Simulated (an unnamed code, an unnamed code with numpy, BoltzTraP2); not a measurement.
# Carriers in CdTe, part 2 of 2

Aim: where do the bands of CdTe have their extrema, how heavy are electrons and holes, and what Seebeck coefficient follows?

unnamed code; DFT LDA, scalar-relativistic, plane waves, PAW.

So far, gap on the ground-state mesh (eV): step 2 (a first look on a coarse mesh) 0.609; step 3 (k-mesh 8×8×8, smearing width 0.02 eV) 0.611; step 5 (k-mesh 8×8×8, smearing width 0.01 eV, other band count) 0.611.

The database entry behind the starting cell differs from later determinations by our own check (an axis about 1.1 % short against later determinations), so it need not match the best structure at ambient conditions.

## (6) Transport from the interpolated bands

Boltzmann transport with one relaxation time: doping only moves the chemical potential, and τ drops out of the Seebeck and Hall coefficients.

This step: DFT LDA, scalar-relativistic, plane waves, PAW (unnamed code with numpy post-processing).

This step gave:

```yaml
hole_density_of_states_mass_at_300_k: 1.45 m_e, all valleys
electron_density_of_states_mass_at_300_k: 0.0623 m_e, all valleys; rough where light
gap_used: 0.6112 eV
```

Rigid bands, constant relaxation time; rows that the mesh does not resolve are left out; x, y and z agree. Transport, by row:

```tsv
T (K)	doping (cm^-3, + holes)	mu - E_VBM (eV)	S x (uV/K)	sigma/tau x (1/(Ω m s))	kappa_e/tau x (W/(m K s))	S² sigma/tau x (W/(m K² s))	R_H, B along z (cm³/C)	Lorenz number (1e-8 V²/K²)	conductivity mass (m_e)	minority/majority carriers	mean S with tau ~ 1/DOS (uV/K)
300	-1.00e21	1.855	-37.7	8.49e19	6.18e14	1.20e11	-0.00472	2.42	0.332	3.00e-33	-7
300	-3.00e20	1.612	-16.2	2.82e19	2.18e14	7.41e9	-0.0178	2.58	0.3	1.20e-28	15.6
300	-1.00e20	1.282	-16.8	1.45e19	1.06e14	4.09e9	-0.0604	2.44	0.195	1.30e-22	5.8
300	-3.00e19	1.008	-24.8	6.77e18	4.90e13	4.15e9	-0.208	2.41	0.125	1.70e-17	-5
300	1.00e17	0.1572	758.1	5.29e15	2.91e10	3.04e9	78.9	1.83	0.533	9.20e-8	702.4
300	1.00e18	0.0975	559.8	5.29e16	2.91e11	1.66e10	7.88	1.83	0.533	9.20e-10	504.6
300	3.00e18	0.0688	465.5	1.59e17	8.74e11	3.44e10	2.62	1.83	0.532	1.00e-10	410.8
300	1.00e19	0.0363	362.7	5.32e17	2.92e12	6.99e10	0.778	1.83	0.53	8.60e-12	310
300	3.00e19	0.0043	270.5	1.61e18	8.84e12	1.18e11	0.252	1.83	0.525	8.30e-13	223.2
300	1.00e20	-0.0389	173.2	5.48e18	3.07e13	1.65e11	0.071	1.87	0.514	4.70e-14	138.5
300	3.00e20	-0.0997	95	1.64e19	1.03e14	1.48e11	0.0221	2.08	0.515	1.50e-15	68.2
300	1.00e21	-0.2264	46.3	5.03e19	3.55e14	1.08e11	0.00599	2.35	0.561	3.30e-18	26.7
600	-3.00e20	1.59	-43.9	2.85e19	5.11e14	5.51e10	-0.018	2.99	0.296	2.00e-14	26.9
600	-1.00e20	1.273	-34.1	1.43e19	2.10e14	1.66e10	-0.0612	2.45	0.197	2.70e-11	9.1
600	-3.00e19	0.9964	-52.3	6.58e18	9.18e13	1.80e10	-0.212	2.33	0.128	1.90e-8	-10.1
600	-1.00e19	0.8203	-89.6	2.90e18	3.74e13	2.32e10	-0.638	2.15	0.0974	1.70e-6	-31.5
600	-1.00e18	0.6134	-237.1	3.61e17	4.11e12	2.03e10	-6.37	1.9	0.0781	9.40e-4	-182.3
600	-1.00e17	0.4881	-400.2	4.17e16	1.16e12	6.68e9	-55.9	4.64	-	0.096	-365.8
600	1.00e17	0.367	240.9	9.98e15	3.15e12	5.80e8	-75.1	52.5	-	0.098	-546.9
600	1.00e18	0.2531	629.5	5.39e16	1.13e12	2.14e10	6.38	3.5	0.523	0.0012	-20.7
600	3.00e18	0.1961	545.8	1.60e17	1.88e12	4.78e10	2.27	1.96	0.527	1.30e-4	389.7
600	1.00e19	0.133	443.5	5.34e17	5.71e12	1.05e11	0.684	1.78	0.528	1.20e-5	387.7
600	3.00e19	0.0736	349.7	1.60e18	1.71e13	1.96e11	0.227	1.78	0.528	1.30e-6	304.1
600	1.00e20	0.0027	248.7	5.33e18	5.84e13	3.30e11	0.0667	1.82	0.528	9.50e-8	206.5
600	3.00e20	-0.0781	162.5	1.58e19	1.84e14	4.17e11	0.0214	1.95	0.535	6.70e-9	123.5
600	1.00e21	-0.2163	88.7	4.96e19	6.50e14	3.90e11	0.00584	2.19	0.568	1.40e-10	55.1
900	-1.00e20	1.255	-54.4	1.40e19	3.25e14	4.15e10	-0.0624	2.58	0.201	2.40e-7	10.2
900	-3.00e19	0.9764	-79.8	6.29e18	1.28e14	4.01e10	-0.217	2.26	0.134	2.90e-5	-17.7
900	-1.00e19	0.7933	-129.3	2.68e18	5.00e13	4.48e10	-0.654	2.07	0.105	9.20e-4	-60.1
900	-3.00e18	0.6524	-203.9	9.34e17	1.95e13	3.88e10	-2.13	2.31	0.0922	0.019	-141.6
900	-1.00e18	0.5629	-254.2	3.85e17	1.67e13	2.49e10	-5.26	4.82	-	0.15	-217.3
900	-1.00e17	0.4952	-219.2	1.94e17	2.52e13	9.31e9	-9.45	14.4	-	0.81	-283.3
900	1.00e17	0.4787	-181.5	1.68e17	2.84e13	5.54e9	-10.2	18.8	-	0.81	-300.1
900	1.00e18	0.4159	112.1	1.27e17	3.70e13	1.59e9	-7.3	32.5	-	0.17	-360.1
900	3.00e18	0.3425	443.4	1.85e17	2.73e13	3.64e10	-0.0482	16.4	0.469	0.025	-385
900	1.00e19	0.2503	478.2	5.27e17	1.70e13	1.20e11	0.56	3.6	0.536	0.0024	-110.8
900	3.00e19	0.1632	398.9	1.55e18	2.81e13	2.47e11	0.21	2.01	0.544	2.60e-4	233.7
900	1.00e20	0.0629	298.7	5.15e18	8.60e13	4.60e11	0.0631	1.85	0.547	2.10e-5	240.6
900	3.00e20	-0.0417	209.8	1.52e19	2.62e14	6.71e11	0.0205	1.91	0.554	1.90e-6	162.9
900	1.00e21	-0.1981	125.4	4.85e19	9.10e14	7.63e11	0.00566	2.08	0.581	7.40e-8	82.5
```

Mean of the diagonal. Table of Seebeck coefficient by p-type doping:

```tsv
p-type doping (cm^-3)	300 K (μV/K)	600 K (μV/K)	900 K (μV/K)
1.0e17	758	241	-182
1.0e18	560	630	112
3.0e18	466	546	443
1.0e19	363	444	478
3.0e19	270	350	399
1.0e20	173	249	299
3.0e20	95	162	210
1.0e21	46.3	88.7	125
```

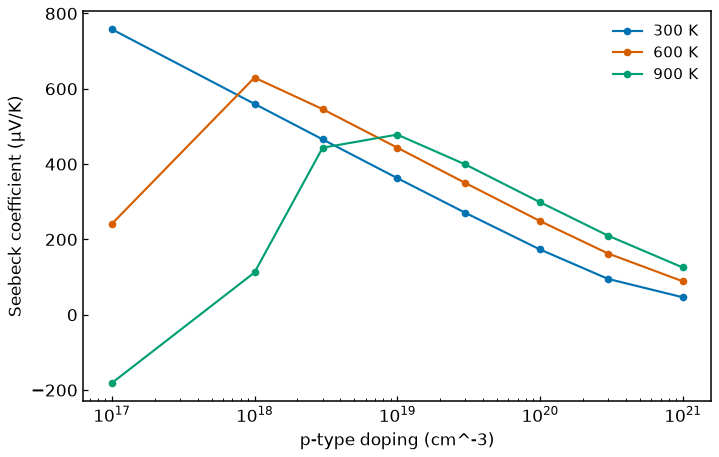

Seebeck coefficient, plotted against p-type doping.

Density of states against energy, zero at the valence-band maximum; read off at these points:

```tsv
energy (eV)	density of states (states/eV/cell)
-1.500	1.98
-1.340	2.07
-1.250	1.94
-1.000	1.98
-0.750	1.34
-0.500	0.854
-0.250	0.491
0.000	0.023
0.250	0
0.500	0
0.750	0.002
1.000	0.009
1.250	0.023
1.500	0.034
1.750	0.202
2.000	0.476
```

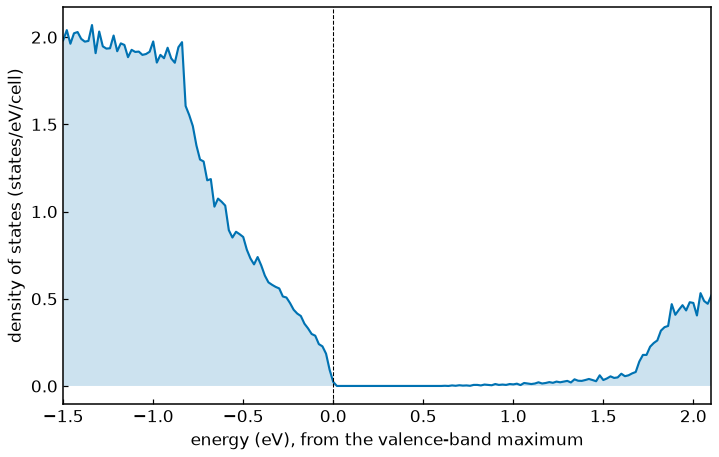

Density of states against energy.

The hot, lightly doped rows show conduction by both carriers. Its onset is set by the gap, which a semilocal level does not get right.

Settings: bands on 18×18×18 points, 1247 star functions (5 a point), sums on 108×108×108; no shift of the gap.

The thermal density-of-states mass of electrons, 0.062 mₑ, differs from 0.050 mₑ from the curvature and the valley count: the sum on the mesh is rough for so light a band.

## (7) The same bands in BoltzTraP2

BoltzTraP2 reads the same dense bands, as an independent check.

This step: DFT LDA, scalar-relativistic, plane waves, PAW; rigid bands, constant relaxation time (BoltzTraP2 26.3.1).

Command:

```sh
$ btp2 -vv -n 4 interpolate -m 3 -e -0.1 -E 0.1 boltztrap.boltztrap
$ btp2 -vv -n 4 integrate interpolation.bt2 200:900:200
```

Numbers of over 12 decimals in the logs are rounded to 6 here.

The program printed:

```text
[... loader messages cut ...]
INFO    │ successfully loaded a VASP calculation
INFO    │ Fermi energy: 0.291162
INFO    │ Number of independent second-order linear response tensors: 1
INFO    │ Nvalence (before BANDANA) = 36.0
INFO    │ BANDANA output
INFO    │ 15 0.107776 0.279928 True
INFO    │ 16 0.177044 0.279928 True
INFO    │ 17 0.193088 0.279928 True
INFO    │ 18 0.302390 0.433381 True
INFO    │ 19 0.373750 0.469660 True
INFO    │ Nvalence (after BANDANA chops off low and high lying bands) = 6.0
INFO    │ there are 195 irreducible k points in the input
INFO    │ 585 irreducible k points have been requested
INFO    │ 48 unique rotations
INFO    │ 28080 total k points in the sphere
INFO    │ 729 irreducible k points have been generated
INFO    │ the interpolation took 0.201 s
INFO    │ about to save the results to <dir>
INFO    │ saving the results took 0.0421 s
INFO    │ successfully loaded a BT2 calculation
INFO    │ Fermi energy: 0.291162
INFO    │ sucessfully loaded interpolation.bt2
INFO    │ rebuilding the bands took 0.311 s
INFO    │ computing the DOS took 0.164 s
INFO    │ smoothing the DOS took 0.000716 s
INFO    │ Temperatures: [200. 400. 600. 800.]
INFO    │ Fermi level from DFT: 0.291162
INFO    │ Refined Fermi level: 0.291204
INFO    │ Intrinsic chemical potential for each T: [0.29120372 0.29120372 0.29120372 0.29705995]
INFO    │ Chemical potentials: [0.13118624 0.13150279 0.13181934 0.1321359  0.13245245 0.132769
INFO    │  ...
INFO    │ computing the FD moments took 0.444 s
INFO    │ trace output file: interpolation.trace
INFO    │ conductivity/seebeck output file: interpolation.condtens
INFO    │ Hall coefficient output file: interpolation.halltens
INFO    │ JSON output file: interpolation.btj
```

Wall time 4.7 s (4 threads of Intel Xeon Platinum 8488C (Sapphire Rapids), shared host); peak memory 0.5 GiB; 5.1 s of CPU time.

Resolved: 1.6 or more steps of the interpolation mesh to the thermal or Fermi wavevector, and some 400 points in the thermal shell; interpolated between the rows of .condtens and .halltens to the stated doping; x, y and z agree. Transport, by row, the first 40 of 48 rows:

```tsv
T (K)	doping (cm^-3, + holes)	mu - E_VBM (eV)	S x (uV/K)	sigma/tau x (1/(Ω m s))	kappa_e/tau x (W/(m K s))	R_H xyz, B along z (cm³/C)	resolved by the mesh
200	-1.00e21	1.856	4.1	7.95e19	4.13e14	-0.00513	no
200	-3.00e20	1.616	-23.2	3.06e19	1.27e14	-0.0178	no
200	-1.00e20	1.282	24.3	1.81e19	5.20e13	-0.0519	no
200	-3.00e19	1.027	-109.3	7.22e18	1.89e13	-0.181	no
200	-1.00e19	0.8512	-42.7	3.59e18	1.55e13	-0.537	no
200	-1.00e18	0.6766	-179.7	6.92e17	5.80e11	-3.58	no
200	1.00e18	0.0541	515.6	4.58e16	2.03e11	5.2	no
200	1.00e19	0.0121	321.8	4.65e17	2.03e12	0.522	no
200	3.00e19	-0.0116	235.5	1.44e18	6.05e12	0.175	no
200	1.00e20	-0.0471	142.3	5.43e18	2.06e13	0.0565	no
200	3.00e20	-0.1036	69.2	1.74e19	7.33e13	0.0293	no
200	1.00e21	-0.2274	29.1	4.94e19	2.39e14	0.0053	no
400	-1.00e21	1.851	-43.7	8.30e19	8.51e14	-0.0048	yes
400	-3.00e20	1.607	-30.9	2.83e19	3.00e14	-0.0181	no
400	-1.00e20	1.281	-19	1.51e19	1.33e14	-0.0593	no
400	-3.00e19	1.009	-67.7	6.10e18	6.74e13	-0.223	no
400	-1.00e19	0.8372	-94.1	3.10e18	2.39e13	-0.597	no
400	-1.00e18	0.6458	-200.5	4.49e17	1.64e12	-5.35	no
400	1.00e18	0.1467	599.1	5.24e16	3.65e11	6.43	yes
400	1.00e19	0.0658	401.2	5.27e17	3.67e12	0.646	yes
400	3.00e19	0.0248	307.3	1.60e18	1.11e13	0.218	yes
400	1.00e20	-0.0275	205.9	5.46e18	3.88e13	0.0684	yes
400	3.00e20	-0.0944	119.7	1.65e19	1.29e14	0.0241	no
400	1.00e21	-0.2235	61.7	4.96e19	4.65e14	0.00568	no
600	-1.00e21	1.843	-65.9	8.35e19	1.20e15	-0.0047	yes
600	-3.00e20	1.59	-45.5	2.84e19	5.12e14	-0.0181	yes
600	-1.00e20	1.274	-36.1	1.45e19	2.05e14	-0.0607	no
600	-3.00e19	0.9966	-57.3	6.38e18	9.60e13	-0.217	no
600	-1.00e19	0.8213	-102.3	2.89e18	3.53e13	-0.632	no
600	-1.00e18	0.6121	-237.1	3.76e17	3.50e12	-6.09	no
600	1.00e18	0.2533	631.3	5.38e16	1.13e12	6.13	yes
600	1.00e19	0.1332	445.4	5.33e17	5.58e12	0.662	yes
600	3.00e19	0.0738	351.4	1.60e18	1.68e13	0.222	yes
600	1.00e20	0.0028	249.4	5.37e18	5.75e13	0.0672	yes
600	3.00e20	-0.078	161.6	1.60e19	1.84e14	0.0221	no
600	1.00e21	-0.2161	89	4.95e19	6.54e14	0.00576	yes
800	-1.00e21	1.832	-81.1	8.26e19	1.56e15	-0.00469	yes
800	-3.00e20	1.569	-63.9	2.87e19	7.43e14	-0.0182	yes
800	-1.00e20	1.264	-49.2	1.41e19	2.82e14	-0.0618	no
800	-3.00e19	0.9838	-70.1	6.35e18	1.18e14	-0.217	no
```

Where its mesh resolves the carriers it lies within 2 µV/K of the own sums, in the mean over directions.

## (8) Summary of results

```
gap                                                      : 0.611 eV, direct
valence-band maximum                                     : Γ
conduction-band minimum                                  : Γ
electron masses (mₑ)                                     : 0.0501, 0.0501, 0.0501
hole masses along [100], from the top branch down (mₑ)   : 0.48, 0.48, 0.0507
hole masses along [111], from the top branch down (mₑ)   : 1.04, 1.04, 0.0456
Seebeck coefficient at 300 K, p-type 1e19 cm⁻³ (x, y, z) : 363, 363, 363 µV/K
```

**Reading.** CdTe has a direct gap of 0.61 eV at this level, from Γ to Γ, with conductivity masses of 0.050 mₑ (from the curvature) for electrons and 0.53 mₑ (thermal average) for holes. The conduction valley is nearly isotropic. It turns non-parabolic quickly (1.6 per eV), so the mass rises with filling. The valence top is 3-fold degenerate, so holes have several branches whose masses depend on direction. Spin–orbit coupling, left out here, would split a branch off, which lowers the hole density of states and the p-type Seebeck coefficient. At 1e20 cm⁻³ and 300 K the power factor over τ is larger for holes, by a factor of 40; equal relaxation times are assumed, which favours heavy bands. At low doping and high temperature, carriers excited across this gap cut the Seebeck coefficient and raise the Lorenz number. BoltzTraP2 and the finer own interpolation differ by 2 µV/K in the median over 6 shared points, 2 at most. In a two-band k·p picture mₑ/m* = 1 + E_P/E_g, which gives a Kane energy of 12 eV: the mass scales with the gap, so a level that opens the gap makes the electrons heavier. Between 1e17 and 1e18 cm⁻³ the Seebeck coefficient of holes falls by 198 µV/K, the (k/e) ln 10 = 198 µV/K a decade of a non-degenerate gas. The Lorenz number goes from 1.83 there (1.86 for one parabolic band at constant τ) to 2.35 at 1e21 cm⁻³, near the degenerate limit of 2.44, in 1e-8 V²/K². Semilocal functionals usually give gaps that are too small, and light masses that are too light along with them. Spin–orbit coupling is left out, which can shift and split bands of the heavier elements.

[Launcher and loader lines and one remark on files are left out of these logs.]

[Logs are printed without paths, hosts, clocks, repeated set-up lines and the standing remarks that a program may print on its own settings, such as how far it seeks lower states.]

[Hosts, paths, dates, database ids (printed as entryN), source tags and the programs' standing remarks are cut or masked in the printed files.]
